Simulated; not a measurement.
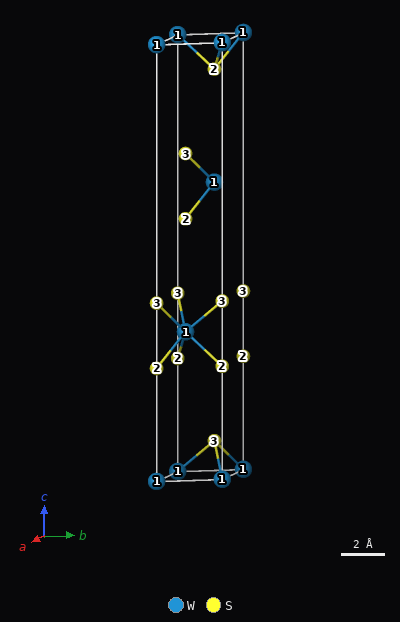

**Figure 1.** The structure as given in the input (ball-and-stick view of the cell 3 times as large as that of the calculation, set on its symmetry axes, seen slightly off an axis; atoms are numbered from 1 in the order of the input). Near neighbours in the crystal (not all of them lie inside the picture): W has 6 S at 2.42 Å; S has 3 W at 2.42 Å.

## WS₂: geometry relaxation (part 1 of 2)

WS₂ (R3m, 3 atoms in the cell), computed with DFT PBE, scalar-relativistic, plane waves, PAW, PAW set soft_1, no spin polarisation.

The structure derives from an entry of the Crystallography Open Database. Figures and captions count atoms from 1; the log counts them from 0 in places.

**The program's output**
```
basis.fft_grid_basis auto: the FFT boxes are laid along the combinations [[1, -1, 0], [0, 1, 0], [0, -1, 1]] of the cell's own vectors, 3.187, 7.244 and 3.187 Å long. The dense box has 24×50×24 points. Along the cell's own vectors, as sized, it would have 50×50×50, 4.34 times as many. Of the 6 symmetry operations that the crystal satisfies within crystal.symmetry.tolerance (time reversal apart; of a slab, those that keep its plane) the dense box along the cell's own vectors carries 6, and the one as laid loses 4 of those. basis.fft_grid_basis: typed keeps the cell's own vectors: state it where this run's energies or levels are differenced outside the engine with another run's, or held beside a run that keeps those vectors. Those combinations have planes normal to reciprocal vector 3, as the cell's own vectors have. Each planar average written beside output.write_density, output.write_potential has a row for each plane of the box: 24. The volumetric files lie along those combinations, not along the cell's own vectors: a cube or XSF file states them, and fields.json those of NumPy files.
Engine: dft, x86_64-unknown-linux-gnu
Pseudopotentials: kind: paw
Pseudopotential: W, paw, valence charge 14, recommended cutoff 420 eV (normal), [file]
Pseudopotential: S, paw, valence charge 6, recommended cutoff 420 eV (normal), [file]
Functional definition: PBE
  parameter kappa = 0.804
  parameter beta = 0.06672455060314922
  exchange = pbe_x(kappa = kappa, mu = beta*pi^2/3)
  correlation = pbe_c(beta = beta)
Crystal: 3 atoms, lattice volume = 61.647 Å³
Basis set: ecut = 420 eV, 1205 PW (Γ), FFT grids on a1−a2, a2, −a2+a3, exchange–correlation on 48×100×48 points (8 copies of the dense FFT grid, shifted against one another)
Bands: 17, of which v1, the nominal top of the filled ones, is band 13 counted from 1 (12 counted from 0)
Symmetry: 6 space group operations
Space group: R3m (ITA 160), of the structure as read, at distance tolerance 4.0e-5 Å
k-points: 189 of 1728 (time reversal used)
Non-local potential: W, projectors of the file, l = 0: 3, l = 1: 2, l = 2: 2, l = 3: 1
Non-local potential: S, projectors of the file, l = 0: 2, l = 1: 2, l = 2: 1
PAW form: soft (Blöchl's): semilocal exchange-correlation on the pseudo side does not see the compensation charge
PAW one-centre angular grid: W, 590 points (default); XC on 64 Gauss nodes
PAW one-centre angular grid: S, 110 points (default); XC on 64 Gauss nodes
Initial density: superposition of atomic densities (chi_scale 0.1, normalization cell, long waves kept (reshape's long-wave potential 0.06 eV rms))
Initial wavefunctions: pseudopotential atomic-orbital guess
Functional: x = pbe(κ = 0.804, μ = 0.2195149727645171), c = pbe(β = 0.06672455060314922)
SCF iter   1: F=—  HF=-12192.936047 eV  |F-HF|=—  |Δ(HF+E_count)|=         —  Δρ=3.82e-2  dr2=1.36e0  ethr=3.10e-3  ⟨swp⟩=7.0  Hψ=20632  notcnv=0
preconditioner: auto → none  [insulator: Δε(μ)=1.209 eV  Ē_g=8.843 eV  σ=0.020 eV  W_gap=1.00  n_scr=16 (ndim 8)  ℏωp=20.1 eV  f_vac=0.108  D(μ)=0.00/eV (n_scr^D=0)  ε∞_Penn≈6.1]
SCF iter   2: F=—  HF=-12192.650223 eV  |F-HF|=—  |Δ(HF+E_count)|=   2.86e-1  Δρ=2.20e-2  dr2=7.10e-1  ethr=3.10e-3  ⟨swp⟩=3.3  Hψ=7349  notcnv=0
SCF iter   3: F=—  HF=-12192.639413 eV  |F-HF|=—  |Δ(HF+E_count)|=   1.08e-2  Δρ=1.91e-2  dr2=6.53e-1  ethr=2.73e-3  ⟨swp⟩=3.0  Hψ=5884  notcnv=0
SCF iter   4: F=—  HF=-12192.541523 eV  |F-HF|=—  |Δ(HF+E_count)|=   9.79e-2  Δρ=7.33e-3  dr2=3.89e-2  ethr=2.51e-3  ⟨swp⟩=2.0  Hψ=5142  notcnv=0
SCF iter   5: F=—  HF=-12192.536162 eV  |F-HF|=—  |Δ(HF+E_count)|=   5.36e-3  Δρ=1.56e-3  dr2=1.03e-3  ethr=1.50e-4  ⟨swp⟩=2.6  Hψ=5193  notcnv=0
SCF iter   6: F=—  HF=-12192.536079 eV  |F-HF|=—  |Δ(HF+E_count)|=   8.28e-5  Δρ=3.00e-4  dr2=3.11e-5  ethr=3.95e-6  ⟨swp⟩=2.1  Hψ=4669  notcnv=0
SCF iter   7: F=—  HF=-12192.536094 eV  |F-HF|=—  |Δ(HF+E_count)|=   1.51e-5  Δρ=7.69e-5  dr2=4.24e-6  ethr=1.19e-7  ⟨swp⟩=2.2  Hψ=5611  notcnv=0
SCF iter   8: F=—  HF=-12192.536096 eV  |F-HF|=—  |Δ(HF+E_count)|=   1.42e-6  Δρ=5.82e-5  dr2=8.85e-6  ethr=1.63e-8  ⟨swp⟩=2.5  Hψ=5475  notcnv=0
SCF iter   9: F=—  HF=-12192.536094 eV  |F-HF|=—  |Δ(HF+E_count)|=   1.49e-6  Δρ=1.44e-5  dr2=4.83e-7  ethr=1.63e-8  ⟨swp⟩=2.2  Hψ=4251  notcnv=0
SCF iter  10: F=-12192.536094 eV  HF=-12192.536094 eV  |F-HF|=6.86e-9  |Δ(HF+E_count)|=   6.55e-8  Δρ=3.03e-6  dr2=9.91e-9  ethr=3.85e-10  ⟨swp⟩=12.5  Hψ=26242  notcnv=0
SCF 1 converged in 10 iterations: F = -12192.536094 eV  dr2 = 9.91e-9
  greatest PAW one-centre occupation: 0.999 electrons in one spin orbital (limit 2), on the W atom at site 0 (counted from 0), in its partial waves of l = 0
relax step   1: F+E_penalty+E_count = -12192.53609427 eV  Δ(F+E_penalty+E_count) = +0.000e0 eV  max|allowed force component| = 1.599e-2 eV/Å  Δτ_max = 0.0000 Å  P = +0.209 GPa  Ω = 61.647 Å³  (10 SCF iters, dr2 threshold 1.00e-7 eV, accepted)
Crystal: 3 atoms, lattice volume = 62.079 Å³
Basis set: ecut = 420 eV, 1217 PW (Γ), FFT grids on a1−a2, a2, −a2+a3, exchange–correlation on 48×100×48 points (8 copies of the dense FFT grid, shifted against one another)
Initial density: handed on by an earlier stage of this run
Initial wavefunctions: those handed on with the density
iter 1 solved again at ethr=1.06e-6 eV; its pass at ethr=3.10e-3 eV (dr2=2.75e-4 eV) is discarded
SCF iter   1: F=—  HF=-12192.536452 eV  |F-HF|=—  |Δ(HF+E_count)|=         —  Δρ=6.35e-4  dr2=2.41e-4  ethr=1.06e-6  ⟨swp⟩=3.0  Hψ=22269  notcnv=0
preconditioner: auto → none  [insulator: Δε(μ)=1.508 eV  Ē_g=8.680 eV  σ=0.020 eV  W_gap=1.00  n_scr=16 (ndim 8)  ℏωp=20.0 eV  f_vac=0.142  D(μ)=0.00/eV (n_scr^D=0)  ε∞_Penn≈6.3]
SCF iter   2: F=—  HF=-12192.536431 eV  |F-HF|=—  |Δ(HF+E_count)|=   2.11e-5  Δρ=3.39e-4  dr2=1.22e-4  ethr=9.27e-7  ⟨swp⟩=2.0  Hψ=4536  notcnv=0
SCF iter   3: F=—  HF=-12192.536443 eV  |F-HF|=—  |Δ(HF+E_count)|=   1.20e-5  Δρ=3.02e-4  dr2=1.73e-4  ethr=4.70e-7  ⟨swp⟩=2.0  Hψ=4545  notcnv=0
SCF iter   4: F=—  HF=-12192.536417 eV  |F-HF|=—  |Δ(HF+E_count)|=   2.59e-5  Δρ=1.09e-4  dr2=4.72e-6  ethr=4.70e-7  ⟨swp⟩=2.0  Hψ=4288  notcnv=0
SCF iter   5: F=-12192.536417 eV  HF=-12192.536417 eV  |F-HF|=2.10e-8  |Δ(HF+E_count)|=   2.97e-7  Δρ=1.55e-5  dr2=1.21e-7  ethr=1.08e-9  ⟨swp⟩=11.3  Hψ=28712  notcnv=0
SCF 2 converged in 5 iterations: F = -12192.536417 eV  dr2 = 1.21e-7
relax step   2: F+E_penalty+E_count = -12192.53641704 eV  Δ(F+E_penalty+E_count) = -3.228e-4 eV  max|allowed force component| = 3.013e-3 eV/Å  Δτ_max = 0.0087 Å  P = -0.002 GPa  Ω = 62.079 Å³  energy of the carried Pulay correction = -1.105e-4 eV  (5 SCF iters, dr2 threshold 2.80e-7 eV, accepted)
Crystal: 3 atoms, lattice volume = 63.409 Å³
Basis set: ecut = 420 eV, 1267 PW (Γ), FFT grids on a1−a2, a2, −a2+a3, exchange–correlation on 48×100×48 points (8 copies of the dense FFT grid, shifted against one another)
iter 1 solved again at ethr=1.02e-5 eV; its pass at ethr=3.10e-3 eV (dr2=2.64e-3 eV) is discarded
SCF iter   1: F=—  HF=-12192.537610 eV  |F-HF|=—  |Δ(HF+E_count)|=         —  Δρ=2.41e-3  dr2=2.73e-3  ethr=1.02e-5  ⟨swp⟩=2.1  Hψ=23653  notcnv=0
preconditioner: auto → none  [insulator: Δε(μ)=1.573 eV  Ē_g=8.665 eV  σ=0.020 eV  W_gap=1.00  n_scr=16 (ndim 8)  ℏωp=19.8 eV  f_vac=0.162  D(μ)=0.00/eV (n_scr^D=0)  ε∞_Penn≈6.2]
SCF iter   2: F=—  HF=-12192.537177 eV  |F-HF|=—  |Δ(HF+E_count)|=   4.33e-4  Δρ=1.08e-3  dr2=5.33e-4  ethr=1.02e-5  ⟨swp⟩=2.0  Hψ=5519  notcnv=0
SCF iter   3: F=—  HF=-12192.537333 eV  |F-HF|=—  |Δ(HF+E_count)|=   1.56e-4  Δρ=8.53e-4  dr2=1.18e-3  ethr=2.05e-6  ⟨swp⟩=2.6  Hψ=5725  notcnv=0
SCF iter   4: F=—  HF=-12192.537180 eV  |F-HF|=—  |Δ(HF+E_count)|=   1.53e-4  Δρ=3.27e-4  dr2=9.89e-5  ethr=2.05e-6  ⟨swp⟩=2.0  Hψ=4524  notcnv=0
SCF iter   5: F=—  HF=-12192.537204 eV  |F-HF|=—  |Δ(HF+E_count)|=   2.36e-5  Δρ=7.49e-5  dr2=3.02e-6  ethr=3.80e-7  ⟨swp⟩=2.3  Hψ=4336  notcnv=0
SCF iter   6: F=—  HF=-12192.537204 eV  |F-HF|=—  |Δ(HF+E_count)|=   4.68e-7  Δρ=1.53e-5  dr2=5.08e-7  ethr=1.16e-8  ⟨swp⟩=2.1  Hψ=4770  notcnv=0
SCF iter   7: F=-12192.537204 eV  HF=-12192.537204 eV  |F-HF|=2.04e-8  |Δ(HF+E_count)|=   6.36e-8  Δρ=7.82e-6  dr2=3.57e-8  ethr=4.10e-10  ⟨swp⟩=12.2  Hψ=25978  notcnv=0
SCF 3 converged in 7 iterations: F = -12192.537204 eV  dr2 = 3.57e-8
relax step   3: F+E_penalty+E_count = -12192.53720414 eV  Δ(F+E_penalty+E_count) = -7.871e-4 eV  max|allowed force component| = 4.077e-2 eV/Å  Δτ_max = 0.0315 Å  P = -0.168 GPa  Ω = 63.409 Å³  energy of the carried Pulay correction = -4.457e-4 eV  (7 SCF iters, dr2 threshold 1.07e-7 eV, accepted)
Crystal: 3 atoms, lattice volume = 64.289 Å³
Basis set: ecut = 420 eV, 1279 PW (Γ), FFT grids on a1−a2, a2, −a2+a3, exchange–correlation on 48×100×48 points (8 copies of the dense FFT grid, shifted against one another)
iter 1 solved again at ethr=6.30e-6 eV; its pass at ethr=3.10e-3 eV (dr2=1.64e-3 eV) is discarded
SCF iter   1: F=—  HF=-12192.537559 eV  |F-HF|=—  |Δ(HF+E_count)|=         —  Δρ=1.92e-3  dr2=1.83e-3  ethr=6.30e-6  ⟨swp⟩=2.1  Hψ=24440  notcnv=0
preconditioner: auto → none  [insulator: Δε(μ)=1.572 eV  Ē_g=8.687 eV  σ=0.020 eV  W_gap=1.00  n_scr=10 (ndim 8)  ℏωp=19.6 eV  f_vac=0.174  D(μ)=0.00/eV (n_scr^D=0)  ε∞_Penn≈6.1]
SCF iter   2: F=—  HF=-12192.537343 eV  |F-HF|=—  |Δ(HF+E_count)|=   2.17e-4  Δρ=9.64e-4  dr2=9.03e-4  ethr=6.30e-6  ⟨swp⟩=2.0  Hψ=5632  notcnv=0
SCF iter   3: F=—  HF=-12192.537441 eV  |F-HF|=—  |Δ(HF+E_count)|=   9.86e-5  Δρ=9.09e-4  dr2=1.46e-3  ethr=3.47e-6  ⟨swp⟩=2.0  Hψ=5305  notcnv=0
SCF iter   4: F=—  HF=-12192.537232 eV  |F-HF|=—  |Δ(HF+E_count)|=   2.10e-4  Δρ=2.60e-4  dr2=2.34e-5  ethr=3.47e-6  ⟨swp⟩=2.0  Hψ=4278  notcnv=0
SCF iter   5: F=—  HF=-12192.537226 eV  |F-HF|=—  |Δ(HF+E_count)|=   6.21e-6  Δρ=4.50e-5  dr2=1.19e-6  ethr=9.00e-8  ⟨swp⟩=2.0  Hψ=4796  notcnv=0
SCF iter   6: F=—  HF=-12192.537226 eV  |F-HF|=—  |Δ(HF+E_count)|=   6.98e-7  Δρ=3.21e-5  dr2=3.24e-6  ethr=4.59e-9  ⟨swp⟩=2.9  Hψ=6826  notcnv=0
SCF iter   7: F=-12192.537226 eV  HF=-12192.537226 eV  |F-HF|=1.06e-8  |Δ(HF+E_count)|=   5.75e-7  Δρ=5.58e-6  dr2=1.72e-8  ethr=4.00e-10  ⟨swp⟩=10.3  Hψ=26855  notcnv=0
SCF 4 converged in 7 iterations: F = -12192.537226 eV  dr2 = 1.72e-8
relax step   4: F+E_penalty+E_count = -12192.53722564 eV  Δ(F+E_penalty+E_count) = -2.150e-5 eV  max|allowed force component| = 6.117e-2 eV/Å  Δτ_max = 0.0262 Å  P = +0.278 GPa  Ω = 64.289 Å³  energy of the carried Pulay correction = -6.633e-4 eV  (7 SCF iters, dr2 threshold 1.04e-7 eV, accepted)
Crystal: 3 atoms, lattice volume = 64.533 Å³
iter 1 solved again at ethr=3.05e-7 eV; its pass at ethr=3.10e-3 eV (dr2=7.92e-5 eV) is discarded
SCF iter   1: F=—  HF=-12192.537430 eV  |F-HF|=—  |Δ(HF+E_count)|=         —  Δρ=3.47e-4  dr2=6.34e-5  ethr=3.05e-7  ⟨swp⟩=3.2  Hψ=22841  notcnv=0
preconditioner: auto → none  [insulator: Δε(μ)=1.602 eV  Ē_g=8.684 eV  σ=0.020 eV  W_gap=1.00  n_scr=10 (ndim 8)  ℏωp=19.6 eV  f_vac=0.175  D(μ)=0.00/eV (n_scr^D=0)  ε∞_Penn≈6.1]
SCF iter   2: F=—  HF=-12192.537403 eV  |F-HF|=—  |Δ(HF+E_count)|=   2.74e-5  Δρ=1.58e-4  dr2=1.36e-5  ethr=2.44e-7  ⟨swp⟩=2.0  Hψ=4536  notcnv=0
SCF iter   3: F=—  HF=-12192.537407 eV  |F-HF|=—  |Δ(HF+E_count)|=   4.12e-6  Δρ=1.21e-4  dr2=2.95e-5  ethr=5.23e-8  ⟨swp⟩=2.0  Hψ=4571  notcnv=0
SCF iter   4: F=—  HF=-12192.537403 eV  |F-HF|=—  |Δ(HF+E_count)|=   4.08e-6  Δρ=5.23e-5  dr2=2.33e-6  ethr=5.23e-8  ⟨swp⟩=2.0  Hψ=4527  notcnv=0
SCF iter   5: F=-12192.537403 eV  HF=-12192.537403 eV  |F-HF|=1.37e-8  |Δ(HF+E_count)|=   1.23e-7  Δρ=1.16e-5  dr2=7.29e-8  ethr=1.15e-9  ⟨swp⟩=10.3  Hψ=27097  notcnv=0
SCF 5 converged in 5 iterations: F = -12192.537403 eV  dr2 = 7.29e-8
relax step   5: F+E_penalty+E_count = -12192.53740302 eV  Δ(F+E_penalty+E_count) = -1.774e-4 eV  max|allowed force component| = 1.020e-2 eV/Å  Δτ_max = 0.0035 Å  P = +0.070 GPa  Ω = 64.533 Å³  energy of the carried Pulay correction = -7.234e-4 eV  (5 SCF iters, dr2 threshold 3.00e-7 eV, accepted)
Crystal: 3 atoms, lattice volume = 64.934 Å³
Basis set: ecut = 420 eV, 1291 PW (Γ), FFT grids on a1−a2, a2, −a2+a3, exchange–correlation on 48×100×48 points (8 copies of the dense FFT grid, shifted against one another)
iter 1 solved again at ethr=1.03e-6 eV; its pass at ethr=3.10e-3 eV (dr2=2.67e-4 eV) is discarded
SCF iter   1: F=—  HF=-12192.537426 eV  |F-HF|=—  |Δ(HF+E_count)|=         —  Δρ=6.78e-4  dr2=2.23e-4  ethr=1.03e-6  ⟨swp⟩=3.0  Hψ=22869  notcnv=0
preconditioner: auto → none  [insulator: Δε(μ)=1.615 eV  Ē_g=8.680 eV  σ=0.020 eV  W_gap=1.00  n_scr=10 (ndim 8)  ℏωp=19.6 eV  f_vac=0.179  D(μ)=0.00/eV (n_scr^D=0)  ε∞_Penn≈6.1]
SCF iter   2: F=—  HF=-12192.537386 eV  |F-HF|=—  |Δ(HF+E_count)|=   3.98e-5  Δρ=2.99e-4  dr2=3.15e-5  ethr=8.59e-7  ⟨swp⟩=2.0  Hψ=4598  notcnv=0
SCF iter   3: F=—  HF=-12192.537359 eV  |F-HF|=—  |Δ(HF+E_count)|=   2.73e-5  Δρ=1.77e-4  dr2=3.87e-5  ethr=1.21e-7  ⟨swp⟩=2.1  Hψ=4711  notcnv=0
SCF iter   4: F=—  HF=-12192.537358 eV  |F-HF|=—  |Δ(HF+E_count)|=   3.74e-7  Δρ=1.12e-4  dr2=3.13e-5  ethr=1.21e-7  ⟨swp⟩=2.0  Hψ=4526  notcnv=0
SCF iter   5: F=—  HF=-12192.537353 eV  |F-HF|=—  |Δ(HF+E_count)|=   5.08e-6  Δρ=4.88e-5  dr2=5.41e-6  ethr=1.20e-7  ⟨swp⟩=1.0  Hψ=3218  notcnv=0
SCF iter   6: F=—  HF=-12192.537353 eV  |F-HF|=—  |Δ(HF+E_count)|=   3.44e-7  Δρ=1.22e-5  dr2=3.43e-7  ethr=2.08e-8  ⟨swp⟩=2.1  Hψ=3959  notcnv=0
SCF iter   7: F=-12192.537353 eV  HF=-12192.537353 eV  |F-HF|=3.70e-9  |Δ(HF+E_count)|=   4.84e-8  Δρ=3.40e-6  dr2=6.53e-9  ethr=1.01e-10  ⟨swp⟩=9.0  Hψ=24504  notcnv=0
SCF 6 converged in 7 iterations: F = -12192.537353 eV  dr2 = 6.53e-9
relax step   6: F+E_penalty+E_count = -12192.53735280 eV  Δ(F+E_penalty+E_count) = +5.023e-5 eV  max|allowed force component| = 8.829e-4 eV/Å  Δτ_max = 0.0087 Å  P = +0.014 GPa  Ω = 64.934 Å³  energy of the carried Pulay correction = -8.212e-4 eV  (7 SCF iters, dr2 threshold 2.64e-8 eV, accepted)
Crystal: 3 atoms, lattice volume = 65.113 Å³
iter 1 solved again at ethr=2.08e-7 eV; its pass at ethr=3.10e-3 eV (dr2=5.40e-5 eV) is discarded
SCF iter   1: F=—  HF=-12192.537362 eV  |F-HF|=—  |Δ(HF+E_count)|=         —  Δρ=3.02e-4  dr2=4.48e-5  ethr=2.08e-7  ⟨swp⟩=3.0  Hψ=22483  notcnv=0
preconditioner: auto → none  [insulator: Δε(μ)=1.619 eV  Ē_g=8.681 eV  σ=0.020 eV  W_gap=1.00  n_scr=10 (ndim 8)  ℏωp=19.5 eV  f_vac=0.181  D(μ)=0.00/eV (n_scr^D=0)  ε∞_Penn≈6.1]
SCF iter   2: F=—  HF=-12192.537316 eV  |F-HF|=—  |Δ(HF+E_count)|=   4.61e-5  Δρ=1.33e-4  dr2=6.32e-6  ethr=1.72e-7  ⟨swp⟩=2.0  Hψ=4608  notcnv=0
SCF iter   3: F=—  HF=-12192.537315 eV  |F-HF|=—  |Δ(HF+E_count)|=   8.86e-7  Δρ=8.03e-5  dr2=8.09e-6  ethr=2.43e-8  ⟨swp⟩=2.2  Hψ=4798  notcnv=0
SCF iter   4: F=—  HF=-12192.537316 eV  |F-HF|=—  |Δ(HF+E_count)|=   8.09e-7  Δρ=4.67e-5  dr2=4.66e-6  ethr=2.43e-8  ⟨swp⟩=2.0  Hψ=4526  notcnv=0
SCF iter   5: F=—  HF=-12192.537314 eV  |F-HF|=—  |Δ(HF+E_count)|=   2.11e-6  Δρ=1.93e-5  dr2=7.00e-7  ethr=1.79e-8  ⟨swp⟩=1.0  Hψ=3229  notcnv=0
SCF iter   6: F=—  HF=-12192.537314 eV  |F-HF|=—  |Δ(HF+E_count)|=   7.42e-7  Δρ=3.87e-6  dr2=2.16e-8  ethr=2.69e-9  ⟨swp⟩=2.2  Hψ=4255  notcnv=0
SCF iter   7: F=—  HF=-12192.537314 eV  |F-HF|=—  |Δ(HF+E_count)|=   2.76e-9  Δρ=1.14e-6  dr2=2.29e-9  ethr=8.30e-11  ⟨swp⟩=2.3  Hψ=4870  notcnv=0
SCF iter   8: F=—  HF=-12192.537314 eV  |F-HF|=—  |Δ(HF+E_count)|=  3.26e-10  Δρ=4.65e-7  dr2=9.34e-11  ethr=8.82e-12  ⟨swp⟩=2.3  Hψ=4505  notcnv=0
SCF iter   9: F=-12192.537314 eV  HF=-12192.537314 eV  |F-HF|=1.82e-11  |Δ(HF+E_count)|=  3.64e-12  Δρ=1.37e-7  dr2=1.93e-11  ethr=1.00e-12  ⟨swp⟩=8.0  Hψ=17248  notcnv=0
SCF 7 converged in 9 iterations: F = -12192.537314 eV  dr2 = 1.93e-11
relax step   7: F+E_penalty+E_count = -12192.53731444 eV  Δ(F+E_penalty+E_count) = +3.836e-5 eV  max|allowed force component| = 5.500e-4 eV/Å  Δτ_max = 0.0040 Å  P = +0.003 GPa  Ω = 65.113 Å³  energy of the carried Pulay correction = -8.646e-4 eV  (9 SCF iters, accepted)
Basis set: ecut = 420 eV, 1291 PW (Γ), FFT grids on a1−a2, a2, −a2+a3, exchange–correlation on 48×108×48 points (8 copies of the dense FFT grid, shifted against one another)
Initial wavefunctions: pseudopotential atomic-orbital guess (no wavefunctions were taken with the density)
iter 1 solved again at ethr=4.58e-6 eV; its pass at ethr=3.10e-3 eV (dr2=1.19e-3 eV) is discarded
SCF iter   1: F=—  HF=-12192.538203 eV  |F-HF|=—  |Δ(HF+E_count)|=         —  Δρ=1.48e-4  dr2=1.32e-6  ethr=4.58e-6  ⟨swp⟩=3.4  Hψ=29434  notcnv=0
eigensolver tolerance schedule: the retry pair's looser diagonalisation over-reported the residual by 902.86 of it (diagonalisation noise at an unbounded share of the residual, at the tolerance the schedule requests for it); recorded, not acted on — ethr = c·dr2/N_el stays at c = 1.0e-1
preconditioner: auto → none  [insulator: Δε(μ)=1.618 eV  Ē_g=8.682 eV  σ=0.020 eV  W_gap=1.00  n_scr=10 (ndim 8)  ℏωp=19.5 eV  f_vac=0.181  D(μ)=0.00/eV (n_scr^D=0)  ε∞_Penn≈6.1]
SCF iter   2: F=—  HF=-12192.538342 eV  |F-HF|=—  |Δ(HF+E_count)|=   1.39e-4  Δρ=7.40e-5  dr2=3.46e-7  ethr=5.07e-9  ⟨swp⟩=3.2  Hψ=7088  notcnv=0
SCF iter   3: F=—  HF=-12192.538394 eV  |F-HF|=—  |Δ(HF+E_count)|=   5.27e-5  Δρ=2.38e-5  dr2=1.50e-6  ethr=1.33e-9  ⟨swp⟩=3.1  Hψ=6970  notcnv=0  recentre
SCF iter   4: F=—  HF=-12192.538394 eV  |F-HF|=—  |Δ(HF+E_count)|=   9.62e-8  Δρ=5.59e-6  dr2=9.15e-9  ethr=1.33e-9  ⟨swp⟩=2.0  Hψ=4553  notcnv=0
SCF iter   5: F=—  HF=-12192.538394 eV  |F-HF|=—  |Δ(HF+E_count)|=   6.48e-8  Δρ=2.89e-6  dr2=1.52e-9  ethr=3.52e-11  ⟨swp⟩=3.0  Hψ=7226  notcnv=0
SCF iter   6: F=—  HF=-12192.538394 eV  |F-HF|=—  |Δ(HF+E_count)|=   4.62e-8  Δρ=1.38e-6  dr2=1.41e-9  ethr=5.85e-12  ⟨swp⟩=2.0  Hψ=4761  notcnv=0
SCF iter   7: F=—  HF=-12192.538394 eV  |F-HF|=—  |Δ(HF+E_count)|=   9.69e-9  Δρ=5.21e-7  dr2=1.50e-10  ethr=5.41e-12  ⟨swp⟩=2.1  Hψ=4251  notcnv=0
SCF iter   8: F=—  HF=-12192.538394 eV  |F-HF|=—  |Δ(HF+E_count)|=  9.60e-10  Δρ=2.51e-7  dr2=3.67e-11  ethr=1.00e-12  ⟨swp⟩=1.7  Hψ=3720  notcnv=0
SCF iter   9: F=-12192.538394 eV  HF=-12192.538394 eV  |F-HF|=3.64e-12  |Δ(HF+E_count)|=  9.82e-11  Δρ=4.51e-8  dr2=1.08e-12  ethr=1.00e-12  ⟨swp⟩=7.6  Hψ=16703  notcnv=0
SCF 8 converged in 9 iterations: F = -12192.538394 eV  dr2 = 1.08e-12
relax step   8: F+E_penalty+E_count = -12192.53839440 eV  Δ(F+E_penalty+E_count) = -1.080e-3 eV  max|allowed force component| = 3.347e-4 eV/Å  Δτ_max = 0.0000 Å  P = +0.011 GPa  Ω = 65.113 Å³  stress off target by 2.53e-2 GPa  SCF on the basis re-selected at this cell (its energy is not comparable with the rows above)  (9 SCF iters)
```

Cost: the PBE cell relaxation behind this (3 atoms in its input) took 4.1 min of wall time on one thread of Intel Xeon Platinum 8259CL (Skylake/Cascade Lake), with a peak memory of 0.59 GiB. Command: `dft run input.yaml --threads 1 --pin off --max-ram 2048MiB --backend cpu --events-out ev --progress --plain --runs-dir out`. The host was shared, and the program was a development build.
